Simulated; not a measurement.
# interstitial C in Si3N4: molecular dynamics, part 3 of 3

The plan is to see whether the interstitial stays in its void or moves on. The start is relaxed first. Runs: 120 steps of 1 fs at constant energy, with velocities drawn for 3000 K; 170 steps of 1.5 fs under a Nosé-Hoover thermostat at 2100 K. The host cell (P6_3/m) has 28 atoms; the extra atom is the last.

DFT PBE+D3(BJ), plane waves, PAW, scalar-relativistic, collinear spin. Earlier steps stand in the parts before.

### Step 10. The trajectory

One step in 9; energies are changes from step 0; msd is the mean square displacement from the start, the centre of mass held:

```tsv
time (fs)	T (K)	potential energy change (meV/atom)	conserved energy change (meV/atom)	msd C (Å²)	msd N (Å²)	msd Si (Å²)
0.0	2100	0.0	0.00	0.000	0.000	0.000
13.5	1308	99.7	0.79	0.040	0.049	0.024
27.0	1718	48.7	0.38	0.167	0.094	0.041
40.5	1606	63.5	0.32	0.304	0.083	0.081
54.0	1748	47.2	0.25	0.353	0.100	0.103
67.5	1644	61.7	0.15	0.318	0.092	0.110
81.0	1782	46.9	0.11	0.296	0.086	0.086
94.5	1501	85.6	0.73	0.290	0.109	0.071
108.0	1765	55.2	0.12	0.441	0.110	0.057
121.5	1765	58.6	0.35	0.640	0.092	0.054
135.0	1542	92.2	1.14	0.804	0.062	0.069
148.5	1763	68.1	0.29	0.915	0.062	0.053
162.0	1621	90.8	0.61	0.740	0.065	0.039
175.5	1962	54.2	0.46	0.466	0.050	0.035
189.0	1489	119.5	0.82	0.247	0.064	0.040
202.5	1999	61.2	0.51	0.079	0.057	0.047
216.0	1772	97.3	1.06	0.032	0.070	0.056
229.5	1496	138.5	1.08	0.053	0.092	0.073
243.0	2038	75.5	-0.21	0.005	0.101	0.093
255.0	2102	73.6	0.26	0.027	0.120	0.088
```

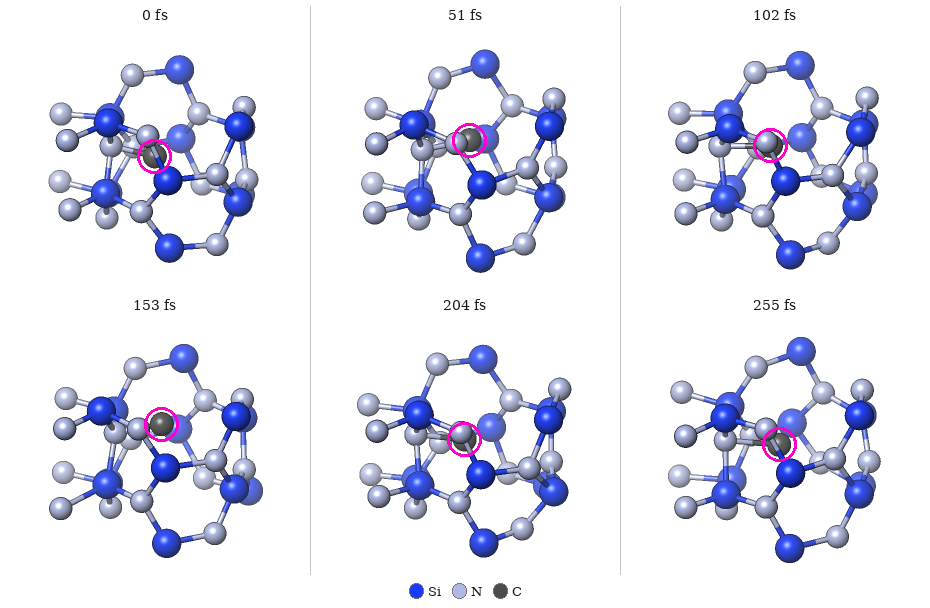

The system at six times, viewed from a free direction. Each atom of the cell is drawn once, at one copy chosen for all pictures, so bonds across the cell's faces may be missing. Atoms are followed across the cell's faces. Sticks are the contacts of the first frame, kept unless stretched by 40 %.

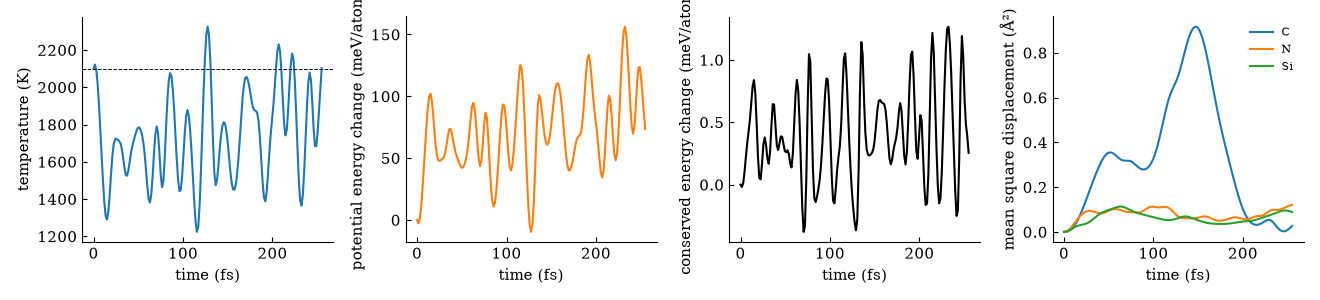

Traces against time; each panel has its own scale. The dashed line is the set temperature.

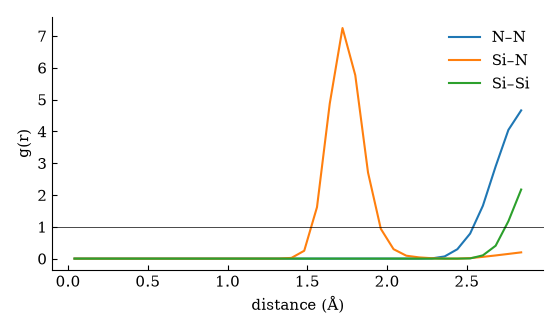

Pair distribution functions over the second half of the run, in bins of 0.08 Å, lightly smoothed, out to 2.9 Å.

First peaks of g(r) (not always the tallest), and, where a minimum follows, the mean number of second-named atoms round a first-named one up to the next minimum:

```tsv
pair	peak (Å)	height	minimum (Å)	neighbours
Si–N	1.72	7.2	2.36	4.0
```

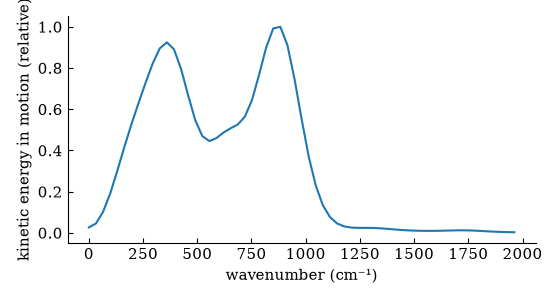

Power spectrum of the mass-weighted velocities; a run of 255 fs resolves no finer than about 260 cm⁻¹.

Maxima of the velocity power spectrum (cm⁻¹, relative height; resolution about 260 cm⁻¹): 360 (92), 880 (100).

### Step 11. Frames from the trajectory

Extended XYZ, with forces in eV/Å:

```xyz
29
Lattice="7.614 0.000 0.000 -3.807 6.594 0.000 0.000 0.000 5.825" Properties=species:S:1:pos:R:3:forces:R:3 pbc="T T T" time_fs=85.5 T=2076 dE=0.3185
Si   -1.739    5.063    0.598    1.219    2.480    2.022
Si    2.346    1.244    2.070    0.856    0.944   -2.672
Si    0.254    2.717    0.796   -1.738    0.900   -0.610
Si    5.489    1.558    2.370   -2.228   -0.247   -5.221
Si    1.190    5.540    0.776    2.076    0.207    1.531
Si    3.673    3.943    2.148   -0.841   -0.499   -1.925
N    -0.092    4.499    0.819    0.060   -1.882   -0.923
N     3.787    2.247    2.031    0.914   -1.029    1.156
N     2.348    0.329    0.549   -0.042   -3.089    1.082
N     0.964    2.285    2.260    0.493   -0.347    1.123
N     6.303    1.969    0.667   -1.670   -0.543    2.103
N     1.278    6.427    2.332    0.997   -0.304   -0.179
N     2.726    4.377    0.534    0.177    1.456    2.800
N    -2.345    4.451    2.099    1.717    1.318    1.389
Si   -1.555    5.209    3.557   -0.173   -4.134   -1.026
Si    2.337    1.163    4.865   -0.579   -0.453    2.990
Si    0.094    2.764    3.827    4.070    0.583   -1.556
Si    5.274    1.402    5.189    1.914    4.501   -0.232
Si    1.482    5.349    3.794    0.456    0.720   -3.838
Si    3.651    3.850    5.011    0.672   -1.325   -0.379
N     0.053    4.466    3.673   -1.100   -0.049    0.632
N     3.673    2.103    5.028    4.179    1.734   -0.421
N     2.349    0.269    3.430   -0.628   -0.568    1.458
N     1.135    2.298    5.174   -2.844    1.312   -1.574
N     6.232    2.116    3.724   -2.787   -2.413    2.010
N     1.490    6.365    5.111   -1.045   -0.840    0.927
N     3.018    4.467    3.591   -3.504    1.504    0.355
N    -2.336    4.473    4.980   -0.544    0.411   -1.167
C     3.511    5.822    0.786   -0.079   -0.347    0.149
29
Lattice="7.614 0.000 0.000 -3.807 6.594 0.000 0.000 0.000 5.825" Properties=species:S:1:pos:R:3:forces:R:3 pbc="T T T" time_fs=169.5 T=2049 dE=1.1655
Si   -1.684    5.047    0.870    0.099   -0.945   -1.132
Si    2.531    1.100    2.248   -0.756   -0.098    0.891
Si    0.253    2.699    0.620   -0.968    0.276   -1.176
Si    5.530    1.635    2.037   -0.100   -1.051   -0.440
Si    1.234    5.590    0.680   -0.783   -0.360   -2.798
Si    3.486    3.856    2.320    3.039   -0.460    2.213
N    -0.117    4.415    0.671    3.576   -0.393    0.740
N     3.944    2.135    2.287   -4.201    2.255   -0.564
N     2.328    0.103    0.890    1.576    3.034   -1.986
N     1.037    2.180    2.083    2.324   -0.639   -0.697
N     6.203    2.022    0.470    1.371    0.583    3.214
N     1.243    6.550    2.113   -0.413   -0.636   -2.385
N     2.916    4.783    0.985   -1.440   -0.548   -3.080
N    -2.420    4.523    2.293   -2.083   -1.538   -0.536
Si   -1.569    4.929    3.662    0.564    1.368    1.573
Si    2.385    1.047    5.221    1.267    0.788   -1.643
Si    0.274    2.613    3.488   -0.974   -0.207    3.683
Si    5.289    1.564    4.985   -1.276   -0.353   -2.075
Si    1.289    5.436    3.310   -0.111   -0.743    5.769
Si    3.593    4.091    5.207    0.705    1.857   -0.931
N     0.005    4.281    3.558    0.727    1.177   -0.769
N     3.607    2.466    5.144    2.967   -6.640    0.338
N     2.401    0.097    3.676   -0.291    1.410    1.008
N     1.237    2.300    5.069   -3.885   -0.035   -0.876
N     6.241    1.920    3.533    2.006    0.786    0.801
N     1.220    6.352    4.835    0.010    2.023    3.177
N     2.756    4.571    3.737    0.473   -0.498   -1.300
N    -2.269    4.543    5.179   -3.604   -0.396   -0.659
C     3.528    6.158    1.001    0.182   -0.017   -0.361
29
Lattice="7.614 0.000 0.000 -3.807 6.594 0.000 0.000 0.000 5.825" Properties=species:S:1:pos:R:3:forces:R:3 pbc="T T T" time_fs=255.0 T=2102 dE=2.1338
Si   -1.695    5.157    0.638    0.363   -0.536    1.775
Si    2.300    1.249    2.220    2.037    0.797   -5.461
Si    0.058    2.738    0.598    1.634    0.195    3.904
Si    5.444    1.624    2.382   -1.309   -0.499    0.035
Si    1.366    5.478    0.878   -0.207   -2.522   -0.941
Si    3.591    3.917    2.064    0.194   -0.869    3.436
N    -0.071    4.404    1.051    0.314    1.909   -3.038
N     3.779    2.192    1.978    0.351    0.091    1.668
N     2.239    0.268    0.746    1.776    0.344   -2.333
N     0.969    2.185    2.255   -1.699    0.491   -2.558
N     6.099    2.125    0.873   -0.013   -1.021   -1.148
N     1.534    6.447    2.252   -0.722    1.249    0.988
N     2.889    4.358    0.656   -2.164    3.115   -3.325
N    -2.510    4.654    2.166    1.107    0.000   -1.076
Si   -1.552    5.031    3.510    1.606    0.393   -0.095
Si    2.469    1.139    4.972   -2.894    0.690    3.050
Si    0.224    2.602    3.663    0.084   -0.222    2.757
Si    5.293    1.350    5.295    0.739    7.839    0.239
Si    1.404    5.545    3.701   -1.042   -3.466   -0.310
Si    3.731    3.874    4.864   -2.711    2.280    1.428
N     0.046    4.235    3.576   -1.031    6.285    1.143
N     3.722    2.235    4.857    3.293   -2.814    1.042
N     2.401    0.291    3.475    0.381   -5.019    5.072
N     1.125    2.369    5.200    0.022   -1.801   -2.570
N     6.274    1.903    4.014   -0.342   -0.203   -4.183
N     1.301    6.391    5.224   -1.878   -5.013   -0.716
N     2.747    4.492    3.579    1.768   -0.989   -0.335
N    -2.329    4.553    4.946    0.441    0.071    0.832
C     3.624    6.097    0.298   -0.098   -0.776    0.720
```

Reading of run 2. Against a set 2100 K the second half averages 1806 K with a spread of 240 K (in equilibrium 29 atoms would scatter by about 324 K, over a far longer run); 82 meV/atom has gone into potential energy, and a thermostat that acts over some 200 fs has not made it up in 255 fs. The conserved energy strays from its start by at most 1.27 meV/atom, 0.6 % of the mean kinetic energy, which is good for a step of 1.5 fs. The atom that moves most swings out by 0.96 Å (the median distance to the nearest neighbour, bonds to H left out, is 1.68 Å), and none ends a neighbour distance from its start. The interstitial C29 strays up to 0.97 Å from where this run began and ends 0.17 Å from it (the host's drift taken out), so it has kept its site.

### Step 12. What came out

What follows sums up all 3 parts.

| quantity | value |
| --- | --- |
| relaxation of the start | 10 moves, 1.115 eV lower |
| run 1: length | 120 steps of 1 fs |
| run 1: temperature, first and last step | 3000 and 1734 K |
| run 1: temperature, second half | mean 1479 K, from 1246 to 1752 K |
| run 1: potential energy, second half | +191 meV/atom from this run's first step |
| run 1: largest change of the total energy | 1.15 meV/atom |
| run 1: mean square displacement, second half | C 0.051, N 0.040, Si 0.038 Å² |
| run 2: length | 170 steps of 1.5 fs |
| run 2: temperature, first and last step | 2100 and 2102 K |
| run 2: temperature, second half | mean 1806 K, from 1364 to 2325 K |
| run 2: potential energy, second half | +82 meV/atom from this run's first step |
| run 2: largest change of the conserved energy | 1.27 meV/atom |
| run 2: mean square displacement, second half | C 0.358, N 0.072, Si 0.058 Å² |

What this shows: Mean temperatures of the second halves: 1479 K, 1806 K. In the last run: the interstitial C29 strays up to 0.97 Å from where this run began and ends 0.17 Å from it (the host's drift taken out), so it has kept its site. A run of 255 fs with 29 atoms shows the motion but fixes no equilibrium value.

Wall times with 29 atoms in the input: PBE-D3(BJ) relaxation, 96 s; PBE-D3(BJ) dynamics run (2 runs), 22 to 30 min each. They ran on 2 threads of Arm Neoverse V2. Launch command: `dft run input.yaml --threads 2 --pin off --max-ram 5120MiB --backend cpu --events-out ev --progress --plain --runs-dir out`. This isn't a like-for-like benchmark. The machines were shared, and the program was a development build.
